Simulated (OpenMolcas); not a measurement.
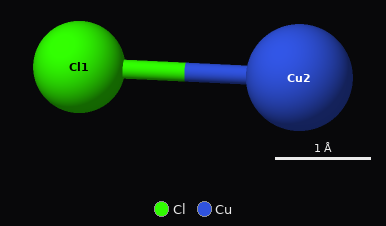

**Figure 1.** The structure as given in the input (ball-and-stick view, seen at a tilt; atoms are numbered from 1 in the order of the input). Sticks mark near contacts. Bond lengths as drawn: Cl–Cu 2.34 Å.

Property calculation, with input and output: CuCl (part 1 of 3)

The run: property calculation of CuCl. Method and program: SSB-D (no dispersion term)/ANO-RCC-VDZP, RKS, DKH2, PCM solvent ethanol (OpenMolcas 26.06).

The atoms were displaced at random from an optimised geometry.

## Input file
```
>>> EXPORT MOLCAS_PRINT=2

&GATEWAY
  Coord
  2
  angstrom
  Cl       1.199723      -0.541939       0.636617
  Cu      -0.801166       0.139284      -0.370154
  Basis
  ANO-RCC-VDZP
  Group
  NoSym
  RF-Input
  PCM-Model
  Solvent=ethanol
  End of RF-Input

&SEWARD
  Medium

&SCF
  KSDFT
  SSBD
  PrOrbitals
  1

&LOPROP
  NoField
```

Machine: 1 thread of Arm Neoverse V1, 24 GiB of memory available, shared host.

Launched with:
```bash
export MOLCAS_MEM=1860
pymolcas test.input > test.log
```

## Output
```
--- Start Module: gateway ---

                                              &GATEWAY

                       available to each process: 1.9 GB of memory, 1 thread

++    Symmetry information:
      ---------------------

                    Character Table for C1

                             E
                    a        1  x, y, xy, Rz, z, xz, Ry, yz, Rx, I
--

++    Basis set information:
      ----------------------

      Basis set label: CL.ANO-RCC...4S3P1D.

      Electronic valence basis set:
      ------------------
      Associated Effective Charge  17.000000 au
      Associated Actual Charge     17.000000 au
      Nuclear Model: Point charge

      Shell  nPrim  nBasis  Cartesian Spherical Contaminant
         s      17       4        X
         p      12       3        X
         d       5       1                 X

      Basis set label: CU.ANO-RCC...5S4P2D1F.

      Electronic valence basis set:
      ------------------
      Associated Effective Charge  29.000000 au
      Associated Actual Charge     29.000000 au
      Nuclear Model: Point charge

      Shell  nPrim  nBasis  Cartesian Spherical Contaminant
         s      21       5        X
         p      15       4        X
         d      10       2                 X
         f       6       1                 X
--

++    Molecular structure info:
      -------------------------

                    ************************************************
                    **** Cartesian Coordinates / bohr, angstrom ****
                    ************************************************

     Center  Label                x              y              z                     x              y              z
        1      CL1              2.267148      -1.024116       1.203032              1.199723      -0.541939       0.636617
        2      CU2             -1.513984       0.263209      -0.699490             -0.801166       0.139284      -0.370154
--

            Nuclear Potential Energy            111.43198182 au

--- Stop Module: gateway /rc=_RC_ALL_IS_WELL_ ---

--- Start Module: seward ---

                                              &SEWARD

                       available to each process: 1.9 GB of memory, 1 thread

               SEWARD will generate:
                  Multipole Moment integrals up to order  2
                  Kinetic Energy integrals
                  Nuclear Attraction integrals (point charge)
                  One-Electron Hamiltonian integrals
                  Velocity integrals
                  Relativistic Douglas-Kroll-Hess integrals:
                    - Parametrization         : EXP
                    - DKH order of Hamiltonian: 2
                    - DKH order of Properties : 0
                         - multipole moment operators
                         - electric potential operators
                         - contact operators
                  Reaction Field integrals (PCM)
                  Orbital angular momentum around ( -0.1634  -0.1966  -0.0199 )
                  Velocity quadrupole around ( -0.1634  -0.1966  -0.0199 )
                  Atomic mean-field integrals
                  Cholesky decomposed two-electron repulsion integrals
                   - CD Threshold:   1.00E-06

                   Integrals are discarded if absolute value <: 1.00E-40
                   Integral cutoff threshold is set to       <: 1.00E-40

            Nuclear Potential Energy            111.43198182 au

      Basis set specifications :
      Symmetry species         a
      Basis functions           52

--- Stop Module: seward /rc=_RC_ALL_IS_WELL_ ---
--- Module seward spent 6 seconds ---

--- Start Module: scf ---

                                                &SCF

                       available to each process: 1.9 GB of memory, 1 thread

 ###############################################################################
 ###    WARNING:  Find_Functional: Dispersion corrections are                ###
 ###    not implemented!                                                     ###
 ###############################################################################
          Functional=GGA_X_SSB_D
++    Input section:
      --------------

      Header of the integral files:

      Cartesian coordinates in angstrom:
      -----------------------------------------------------
      No.  Label        X            Y            Z
      -----------------------------------------------------
       1   CL1        1.19972300  -0.54193900   0.63661700
       2   CU2       -0.80116600   0.13928400  -0.37015400
      -----------------------------------------------------
      Nuclear repulsion energy =  111.43198182
--

++    Orbital specifications:
      -----------------------

      Symmetry species               1
                                     a
      Frozen orbitals                0
      Occupied orbitals             23
      Secondary orbitals            29
      Deleted orbitals               0
      Total number of orbitals      52
      Number of basis functions     52
--

      Molecular charge                           0.000

      Polarizable Continuum Model (PCM) activated
      Solvent: ethanol
      Version: Dielectric
      Average area for surface element on the cavity boundary: 0.4000 angstrom^2
      Minimum radius for added spheres: 0.2000 angstrom
      Calculation type: equilibrium

      Numerical integration parameters
      --------------------------------
      Radial quadrature type:                         MHL
      Size of radial grid:                            75
      Lebedev angular grid:                           29
      Angular grid pruned with the crowding factor:  3.00E+00
                                 and fading factor:  6.00E+00
      Screening threshold for integral computation:   1.00E-11
      Radial quadrature accuracy:                     1.00E-25
      Maximum batch size:                             128
      AO values are stored on disk
      The same grid will be used for all iterations.

      DFT functional specifications
      -----------------------------
      Using Libxc version: 6.2.2
      Please cite the following reference:
      S. Lehtola, C. Steigemann, M. J.T. Oliveira, and M. A.L. Marques.,  SoftwareX 7, 1–5 (2018) doi:10.1016/j.softx.2017.11.002

      * Swart, Sola and Bickelhaupt dispersion
      * Perdew, Burke & Ernzerhof
        - J. P. Perdew, K. Burke, and M. Ernzerhof.,  Phys. Rev. Lett. 77, 3865 (1996) doi:10.1103/PhysRevLett.77.3865
        - J. P. Perdew, K. Burke, and M. Ernzerhof.,  Phys. Rev. Lett. 78, 1396 (1997) doi:10.1103/PhysRevLett.78.1396

++    Optimization specifications:
      ----------------------------

      SCF Algorithm: LK-Cholesky
      LK screening threshold:                     4.50E-02
      Local-Exchange (LK) algorithm.
       - the density matrix is decomposed
      D(i)-D(i-1) density differences are used
      Number of density matrices in core                 5
      Maximum number of NDDO SCF iterations            400
      Maximum number of HF SCF iterations              400
      Threshold for SCF energy change             1.00E-09
      Threshold for density matrix                1.00E-04
      Threshold for Fock matrix                   1.50E-04
      Threshold for linear dependence             1.00E-09
      Threshold at which DIIS is turned on        1.50E-01
      Maximum depth in the DIIS procedure                5
      Maximum depth in the BFGS Hessian update          30
      Threshold at which QNR/C2DIIS is turned on  7.50E-02
      Threshold for Norm(delta) (QNR/C2DIIS)      1.00E-03
      All orbitals punched on: SCFORB
--

      Input vectors read from INPORB
      Orbital file label: *Guess orbitals

++ Convergence information
                                   SSBD       iterations: Energy and convergence statistics

Iter     Tot. SSBD       One-elec.       Two-elec.     Energy      Max Dij or  Max Fij      DNorm      TNorm      AccCon     Time
         Energy          Energy          Energy        Change      Delta Norm                                                in Sec.

 The total and one-electron energies are shifted by a value of      2000. a.u.

   1  -121.405082877  -809.612316387   810.677940975   0.00E+00    6.13E-01*   7.61E-02*    9.59E+00   2.23E+02   None         0.
   2  -120.257095176  -756.283094052   758.496706341   1.15E+00*   5.34E-01*   3.73E-02*    4.12E+00   2.15E+02   EDIIS        0.
   3  -121.403168811  -793.419192462   794.486731116  -1.15E+00*   1.38E-01*   3.34E-02*    1.79E+00   2.21E+02   EDIIS        0.
   4  -121.451002331  -807.559174238   808.578879372  -4.78E-02*   6.85E-02*   1.43E-02*    4.07E-01   2.22E+02   c2DIIS       0.
   5  -121.459230999  -803.283667164   804.295143630  -8.23E-03*   9.89E-02*   1.32E-02*    2.36E-01   2.22E+02   QNRc2DIIS    0.
   6  -121.453240865  -804.209046918   805.226513517   5.99E-03*   1.21E-01*   2.86E-02*    3.81E-01   2.22E+02   QNRc2DIIS    0.
   7  -121.457122588  -800.364349743   801.377934620  -3.88E-03*   9.15E-02*   2.91E-02*    5.48E-01   2.21E+02   QNRc2DIIS    0.
   8  -121.461826470  -803.171102051   804.179983045  -4.70E-03*   5.18E-03*   2.51E-03*    4.04E-01   2.22E+02   QNRc2DIIS    0.
   9  -121.461875165  -803.215550811   804.224383111  -4.87E-05*   2.00E-03*   5.04E-04*    2.21E-02   2.22E+02   QNRc2DIIS    0.
  10  -121.461878225  -803.205207530   804.214036770  -3.06E-06*   1.85E-03*   2.90E-04*    8.80E-03   2.22E+02   QNRc2DIIS    0.
  11  -121.461879400  -803.173186980   804.182015045  -1.18E-06*   2.88E-04    8.07E-05     8.12E-03   2.22E+02   QNRc2DIIS    0.
  12  -121.461879433  -803.175805928   804.184633960  -3.35E-08*   7.04E-05    4.03E-05     1.29E-03   2.22E+02   QNRc2DIIS    0.
  13  -121.461879443  -803.173998083   804.182826105  -9.34E-09*   3.43E-06    8.70E-07     2.81E-04   2.22E+02   QNRc2DIIS    0.
  14  -121.461879443  -803.174032897   804.182860920  -1.41E-11    3.43E-07    9.50E-08     1.82E-05   2.22E+02   QNRc2DIIS    0.

       Convergence after  14 Iterations
--

 *****************************************************************************************************************************
 *                                             SCF/KS-DFT Program, Final results                                             *
 *                                                       Final Results                                                       *
 *****************************************************************************************************************************

::    Total KS-DFT energy                           -2121.4618794427
      One-electron energy                           -2803.1740328975
      Two-electron energy                             804.1828609197
      Nuclear repulsion energy                       -122.4707074649
      Kinetic energy (interpolated)                  2209.3977689437
      Virial theorem                                    0.9601991589
      Total spin, S(S+1)                                0.0000000000
      Total spin, S                                     0.0000000000
      Max non-diagonal density matrix element           0.0000003648
      Max non-diagonal Fock matrix element              0.0000000175

      All orbitals with orbital energies smaller than  E(LUMO)+0.5 are printed

++    Molecular orbitals:
      -------------------

      Title: RKS-DFT orbitals

      Molecular orbitals for symmetry species 1: a

          Orbital            1         2         3         4         5         6         7         8         9        10
          Energy         -325.3931 -101.2702  -39.1778  -33.7459  -33.7457  -33.7457   -9.3023   -6.9961   -6.9914   -6.9914
          Occ. No.          2.0000    2.0000    2.0000    2.0000    2.0000    2.0000    2.0000    2.0000    2.0000    2.0000
```

Time and hardware: the OpenMolcas run behind this (2 atoms in its input) took 13 s of wall time on one thread of Arm Neoverse V1. The machine was shared, so the time is rough.
